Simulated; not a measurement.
# Single-point calculation of VPt3

System: VPt3 (I4/mmm, 4 atoms in the cell).
Method: DFT PBE, scalar-relativistic, plane waves, PAW, spin-polarised.

The structure derives from an entry of the Crystallography Open Database. It belongs to a series of runs on one base structure; here: bands on a fine mesh, Fermi surface. Figures and captions count atoms from 1; the log counts them from 0 in places.

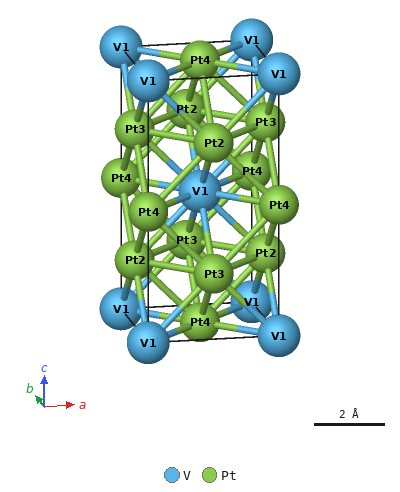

*The input geometry (ball-and-stick view of the cell 2 times as large as that of the calculation, set on its symmetry axes, seen slightly off an axis; atoms are numbered from 1 in the order of the input). An atom can appear more than once, as a periodic image.*

**The input**
```yaml
crystal:
  lattice:
    - [-1.9194998212, 1.9194998212, 3.8979996367]
    - [1.9194998212, -1.9194998212, 3.8979996367]
    - [1.9194998212, 1.9194998212, -3.8979996367]
  atoms:
    - { symbol: V, position: [0.0, 0.0, 0.0], spin: 0.63 }
    - { symbol: Pt, position: [0.75, 0.25, 0.5] }
    - { symbol: Pt, position: [0.25, 0.75, 0.5] }
    - { symbol: Pt, position: [0.5, 0.5, 0.0] }
basis:
  ecutwfc: 420
  ecutrho_ratio: 4
kpoints:
  mp_grid: { grid: [12, 12, 12] }
hamiltonian:
  xc: pbe
scf:
  occupations: { method: gaussian, width: 0.05 }
  lower_state_search: "off"
output:
  forces: true
  stress: true
  eigenvalues: true
  populations: true
  eigenstates:
    nscf_kmesh: { grid: [16, 16, 16] }
    de_dk: true
    e_range: [-2.5, 2.5]
  write_density: true
  write_potential: true
  elf: true
  volumetric_format: npy
magnetization:
  spin_polarized: true
checkpoint:
  read: start.run
  write: ck
  compress: false
  write_wavefunctions: false
  write_every: 100000
```

Launched with:
```bash
dft run input.yaml --threads 4 --pin off --max-ram 9216MiB --backend cpu --events-out ev --progress --plain --runs-dir out
```

**Output**
```
Warning: checkpoint.read: spin seed differs: saved c5677e1c0590…, current fb29ef6a8aa4…; the loaded state replaces the seed-built initial guess (but the starting_ns of a DFT+U solve that opens without the state's occupation matrices), so the run may converge into the producing seed's basin, or, where the symmetry group that follows from this deck's starting moments and starting_ns does not hold the saved magnetisation, lose that magnetisation at its first build. Where atoms have moved since the state was saved, this difference can also decide whether moments are moved with them. A self-consistent run of this deck without the state starts from its starting moments and, under a DFT+U term, its starting_ns
Engine: dft, aarch64-unknown-linux-gnu
Pseudopotentials: kind: paw
Pseudopotential: V, paw, valence charge 13, recommended cutoff 420 eV (normal), V.paw
Pseudopotential: Pt, paw, valence charge 18, recommended cutoff 420 eV (normal), Pt.paw
Functional definition: PBE
  parameter kappa = 0.804
  parameter beta = 0.06672455060314922
  exchange = pbe_x(kappa = kappa, mu = beta*pi^2/3)
  correlation = pbe_c(beta = beta)
Crystal: 4 atoms, lattice volume = 57.448 Å³
Basis set: ecut = 420 eV, 1113 PW (Γ), exchange–correlation on 64×64×64 points (8 copies of the dense FFT grid, shifted against one another)
Bands: 41, of which v1, the nominal top of the filled ones, is band 34 counted from 1 (33 counted from 0)
Symmetry: 16 space group operations
Space group: I4/mmm (ITA 139), of the structure as read, at distance tolerance 3.9e-5 Å
Magnetic group: BNS 139.531 (UNI 1191), of the structure as read, at distance tolerance 3.9e-5 Å
k-points: 163 of 1728
Non-local potential: V, projectors of the file, l = 0: 3, l = 1: 2, l = 2: 3, l = 3: 1
Non-local potential: Pt, projectors of the file, l = 0: 3, l = 1: 2, l = 2: 2, l = 3: 1
PAW form: soft (Blöchl's): semilocal exchange-correlation on the pseudo side does not see the compensation charge
PAW one-centre angular grid: V, 590 points (default); XC on 64 Gauss nodes
PAW one-centre angular grid: Pt, 590 points (default); XC on 64 Gauss nodes
Initial density: read from a saved state, or passed on in memory by an earlier SCF of this step, an earlier step, the calling program or the single point that the run made first
Stability of the state it starts from, as read at its close in the collinear treatment: not read negative (Ritz values of 1 − χ₀K, real part plus size of imaginary part, from 0.57 to 1.0, by its mixing steps under the symmetry group of the SCF that read it); its run was given moments
Starting moments: Σ|m| = 0.63 μB on 1 of 4 sites; this step starts from the density that it was given
Initial wavefunctions: pseudopotential atomic-orbital guess
Functional: x = pbe(κ = 0.804, μ = 0.2195149727645171), c = pbe(β = 0.06672455060314922)
iter 1 solved again at ethr=2.25e-8 eV; its pass at ethr=3.10e-3 eV (dr2=1.51e-5 eV) is discarded
SCF iter   1: F=—  HF=-40483.211466 eV  |F-HF|=—  |Δ(HF+E_count)|=         —  Δρ=2.60e-6 (↑2.60e-6 ↓1.46e-6)  dr2=1.51e-8  dr2_m=2.53e-10  M=0.555 μB ∫|m|=0.739 μB  β_m=0.30  ethr=2.25e-8  ⟨swp⟩=3.6  Hψ=76527  notcnv=0
preconditioner: auto → Kerker (q_TF=auto, 2.799 Å⁻¹)  [metal: Δε(μ)=0.002 eV  Ē_g=6.603 eV  σ=0.050 eV  W_gap=0.02  n_scr=14 (ndim 8)  ℏωp=29.0 eV  f_vac=0.000  D(μ)=4.05/eV (n_scr^D=36)]
spin=Collinear: Kerker preconditioning applied to the charge; magnetization (m = ρ↑ − ρ↓) channel mixes plain (no charge-response kernel on spin).
SCF iter   2: F=—  HF=-40483.211466 eV  |F-HF|=—  |Δ(HF+E_count)|=   5.59e-8  Δρ=2.42e-6 (↑2.42e-6 ↓1.54e-6)  dr2=1.32e-8  dr2_m=1.62e-10  M=0.555 μB ∫|m|=0.739 μB  β_m=0.23  ethr=2.26e-11  ⟨swp⟩=2.2  Hψ=23646  notcnv=0
SCF iter   3: F=—  HF=-40483.211466 eV  |F-HF|=—  |Δ(HF+E_count)|=  6.98e-10  Δρ=2.26e-7 (↑2.26e-7 ↓2.09e-7)  dr2=4.70e-11  dr2_m=1.19e-11  M=0.555 μB ∫|m|=0.739 μB  β_m=0.49  ethr=1.97e-11  ⟨swp⟩=1.0  Hψ=13366  notcnv=0
SCF iter   4: F=—  HF=-40483.211466 eV  |F-HF|=—  |Δ(HF+E_count)|=  2.18e-11  Δρ=1.96e-7 (↑1.96e-7 ↓1.46e-7)  dr2=2.19e-11  dr2_m=1.05e-11  M=0.555 μB ∫|m|=0.739 μB  β_m=0.74  ethr=1.00e-12  ⟨swp⟩=5.1  Hψ=45543  notcnv=0
SCF iter   5: F=—  HF=-40483.211466 eV  |F-HF|=—  |Δ(HF+E_count)|=  1.46e-11  Δρ=2.76e-7 (↑2.76e-7 ↓5.71e-8)  dr2=6.77e-11  dr2_m=1.02e-11  M=0.555 μB ∫|m|=0.739 μB  β_m=0.87  ethr=1.00e-12  ⟨swp⟩=1.0  Hψ=13366  notcnv=0  recentre
SCF iter   6: F=-40483.211466 eV  HF=-40483.211466 eV  |F-HF|=1.46e-11  |Δ(HF+E_count)|=  7.28e-12  Δρ=8.53e-8 (↑3.48e-8 ↓8.53e-8)  dr2=8.71e-12  dr2_m=1.08e-12  M=0.555 μB ∫|m|=0.739 μB  ethr=1.00e-12  ⟨swp⟩=3.8  Hψ=48484  notcnv=0
SCF 1 converged in 6 iterations: F = -40483.211466 eV  dr2 = 8.71e-12
  greatest PAW one-centre occupation: 1.000 electrons in one spin orbital (limit 2), on the Pt atom at site 2 (counted from 0), in its partial waves of l = 0
NSCF: frozen V_eff on 349 k-points
SCF converged after 6 iterations
Magnetization: 0.5554 μB (33.7777 up, 33.2223 down)
Absolute magnetization: 0.7405 μB (∫|ρ↑−ρ↓|, with the PAW one-centre terms)
Spin contamination: 0.0432 ħ² per cell (⟨S²⟩ above its minimum at these occupations)
Per-site moments (μB) at R_I (Å): [(0.5760194832626706, 1.1197653555469307), (-0.023300349318887494, 1.1197653555469307), (-0.02330034931888742, 1.1197653555469307), (-0.02821161586366734, 1.1197653555469307)]
Free energy (F): -40483.211466 eV
Harris-Foulkes:  -40483.211466 eV  (|F-HF|=1.46e-11)
Internal energy: -40483.206398 eV  (E = F + TS)
E sigma→0 (E₀):  -40483.208932 eV
Entropy (-TS):   -0.005068 eV (-1.267 meV/atom)
Fermi energy:    22.758877 eV
--- Per-component energies (eV) ---
  E_band       = -515.398596
  E_kinetic    = 2253.983340
  E_local      = -5247.571268  (includes V_loc(G=0)·N_el)
  E_nonlocal   = 549.901546
  E_hartree    = 2034.715510
  E_xc         = -919.555055
  E_vxc        = -1078.960447  (∫ρ·V_xc dr)
  E_paw        = -29473.675727  (= ΣΔE_a)
  E_vpaw       = -1062.183660  (= ΣTr[D̂ρ^β])
  E_aug_tail   = 0.000802  (compensation charges beyond the density's cutoff)
  E_ewald      = -9681.005547
  E_smearing   = -0.005068  (= −TS)
  E_closure    = 0.000000  (closes the sum)
  Σ components = -40483.211466   (vs F -40483.211466, Δ=0.00e0)
--- Forces (eV/Å), atoms counted from 1 ---
  atom   1  V     -0.00000000    -0.00000000    -0.00000000
  atom   2  Pt    -0.00000000     0.00000000    -0.00000000
  atom   3  Pt     0.00000000     0.00000000     0.00000000
  atom   4  Pt     0.00000000    -0.00000000    -0.00000000
  max |Σ_I F_I| component: 1.39e-17 eV/Å
--- Stress (GPa, compression-positive) ---
       11.007407       0.000000      -0.000000
        0.000000      11.007407       0.000000
       -0.000000      -0.000000      11.503000
  P = ⅓ Tr σ = 11.1726 GPa (111.726 kbar)
--- Band table (eV; the first three rows and the last of 326) ---
  k-point 0 ↑: bands = ["-76.0477", "-76.0159", "-75.7939", "-42.3837", "-30.4082", "-30.4082", "-30.3625", "-30.2049", "-30.1695", "-30.1695", "-30.0125", "-30.0125", "-29.9063", "-16.2038", "-16.2038", "-16.1951", "12.6848", "15.7331", "16.1515", "16.5617", "17.6950", "17.8896", "17.8896", "18.3696", "18.3696", "19.3383", "20.1629", "20.1629", "20.5201", "20.8538", "21.5922", "22.6831", "23.3032", "23.6769", "24.0285", "24.0285", "24.4134", "24.4763", "30.5343", "30.7017", "30.8616"]
  k-point 1 ↑: bands = ["-76.0466", "-76.0169", "-75.7940", "-42.3837", "-30.4184", "-30.3878", "-30.3504", "-30.2214", "-30.1835", "-30.1579", "-30.0200", "-30.0081", "-29.9085", "-16.2058", "-16.2041", "-16.1952", "12.8750", "15.8619", "16.2744", "16.6903", "17.7165", "17.7599", "18.0524", "18.2175", "18.3887", "19.4280", "19.9947", "20.0660", "20.6398", "20.8717", "21.4717", "22.7065", "22.8942", "23.0331", "23.5141", "23.9851", "24.1878", "25.8565", "29.2567", "29.9946", "30.2217"]
  k-point 2 ↑: bands = ["-76.0435", "-76.0196", "-75.7942", "-42.3837", "-30.4377", "-30.3319", "-30.3250", "-30.2509", "-30.2274", "-30.1407", "-30.0349", "-29.9972", "-29.9151", "-16.2104", "-16.2048", "-16.1955", "13.4180", "16.1661", "16.6713", "17.0585", "17.2919", "17.7417", "17.9764", "18.4008", "18.4938", "19.6333", "19.8111", "19.9324", "20.4127", "20.8627", "21.1521", "21.9260", "22.6592", "22.7006", "23.1172", "23.7854", "23.8442", "27.5938", "28.6236", "28.8794", "29.0088"]
  k-point 162 ↓: bands = ["-76.0577", "-76.0275", "-75.8125", "-41.7902", "-30.4555", "-30.4555", "-30.2779", "-30.2142", "-30.1401", "-30.1401", "-30.0451", "-30.0451", "-30.0314", "-15.6801", "-15.5825", "-15.5825", "14.8540", "15.4462", "16.0716", "16.1790", "16.2615", "16.2615", "16.8157", "18.4735", "19.4178", "20.4622", "20.4622", "20.6678", "21.7681", "21.7681", "21.7949", "22.5243", "23.2918", "24.1248", "24.3251", "24.3251", "24.3295", "24.8244", "24.8244", "24.9571", "31.9354"]
--- Löwdin populations: 4 sites ---
  site symbol       q [e]    m [muB]
     0      V     12.6455     0.6561
     1     Pt     17.8654    -0.0300
     2     Pt     17.8654    -0.0300
     3     Pt     17.9723    -0.0429
  spilling = 0.009722 (of n_electrons = 67.000000)
--- Fermi surface from the table of eigenstates, both spin states counted (twice the sheets' area in a run without spin) ---
  How far the three rows differ hints at the mesh's error and does not bound it.
  reading                E - E_F (eV)   area (Å⁻²)  resistivity times mean free path along x, y, z (Ω·m²), under one mean free path over the surface
  by tetrahedra               -0.0002       32.887  9.4570e-16  9.4570e-16  8.9901e-16
  by the states' slopes       -0.0051       32.712  9.2609e-16  9.2609e-16  9.5201e-16
  on every second point        0.0115       30.625  1.0355e-15  1.0355e-15  9.3129e-16
```

**File populations.tsv**
```
# site	symbol	l	j	q_up	q_dn
# orbitals = lowdin
# n_electrons = 67.000000
# spilling = 0.009722
0	V	0_3S	-	0.995767	0.995849
0	V	0_4S	-	0.403531	0.399249
0	V	1_3P	-	2.998652	2.998612
0	V	2_3D	-	2.252815	1.600978
1	Pt	0_5S	-	0.989059	0.989004
1	Pt	0_6S	-	0.497631	0.501826
1	Pt	1_5P	-	2.998124	2.998035
1	Pt	2_5D	-	4.432895	4.458866
2	Pt	0_5S	-	0.989059	0.989004
2	Pt	0_6S	-	0.497631	0.501826
2	Pt	1_5P	-	2.998124	2.998035
2	Pt	2_5D	-	4.432895	4.458866
3	Pt	0_5S	-	0.989272	0.989226
3	Pt	0_6S	-	0.520564	0.528757
3	Pt	1_5P	-	2.997868	2.997282
3	Pt	2_5D	-	4.456989	4.492322
```

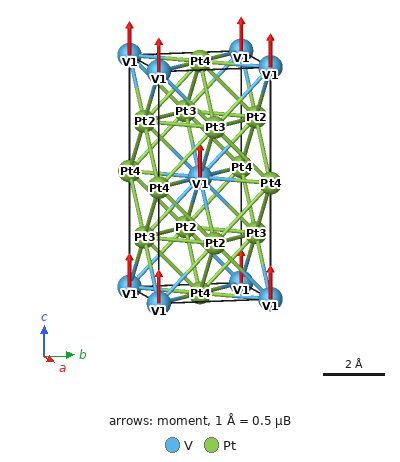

*Magnetic moments of the sites as red arrows (ball-and-stick view of the cell 2 times as large as that of the calculation, set on its symmetry axes, seen slightly off an axis; atoms are numbered from 1 in the order of the input); small moments hardly show. The run is collinear, so the axis drawn is arbitrary.*

Site moments: V1 (0.58 μB). They are counted near the atoms and needn't add up to the moment of the cell.

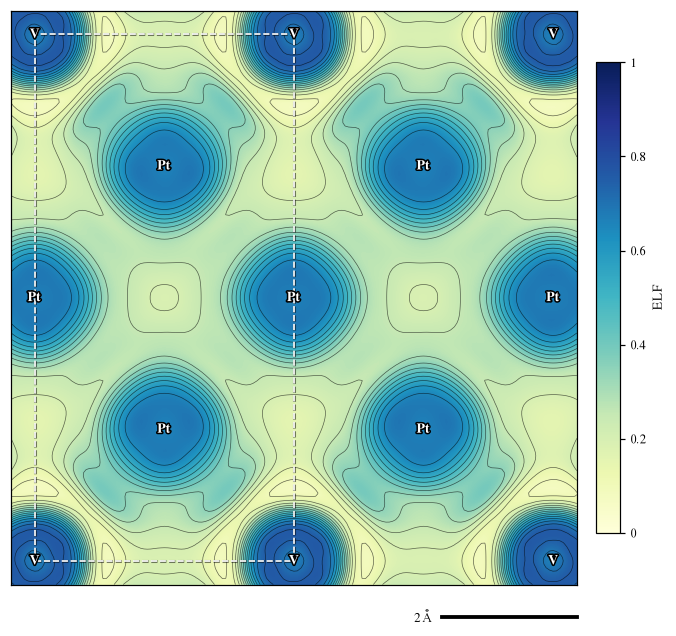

*ELF on the (010) plane of the conventional cell.*

V–Pt (2.74 Å): the ELF is about 0.40 at the midpoint (no localised pair between them). Pt–Pt (2.74 Å): the ELF is about 0.30 at the midpoint (no localised pair between them). The strong features right at V and Pt lie inside the PAW spheres (semicore, d or f shells) and say nothing about bonding. Core electrons are frozen (PAW), so the fields are smoothed inside the atomic spheres.

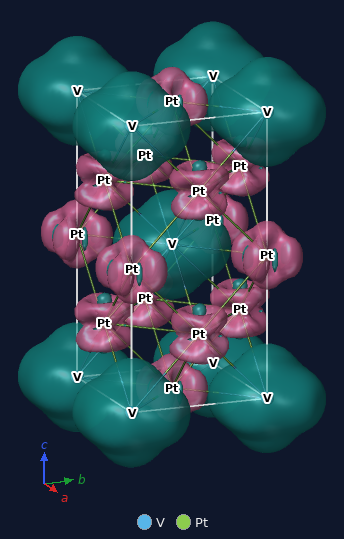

*Isosurfaces of the spin density at +0.006 (teal) and −0.006 e/Å³ (pink), seen slightly off an axis. Sticks mark near contacts. The outline is the cell set on symmetry axes.*

The cell of the calculation (4 atoms) carries 0.6 μB net.

**Results in brief**

| quantity | value |
| --- | --- |
| outcome | converged |
| space group (tolerance 0.01 Å) | I4/mmm (139) |
| electrons treated | 67 |
| free energy | −40483.2115 eV |
| Fermi energy | 22.759 eV |
| gap on the k-point mesh | none (metallic) |
| net moment of the cell | 0.56 μB |
| integrated absolute moment | 0.74 μB |
| pressure | 11.17 GPa |
| largest force (length of the vector) | under 0.001 eV/Å |
| hardware | 4 threads of Arm Neoverse V1, 24 GiB of memory available, shared host |
| wall time | 34 s (CPU time 2.2 min) |
| peak memory | 1.2 GiB |

Warnings of the run: the state was not tested for a lower one. Spin–orbit coupling is left out, which matters for Pt. The cell is under a pressure of 11.2 GPa at this level, so it is not at its equilibrium volume.
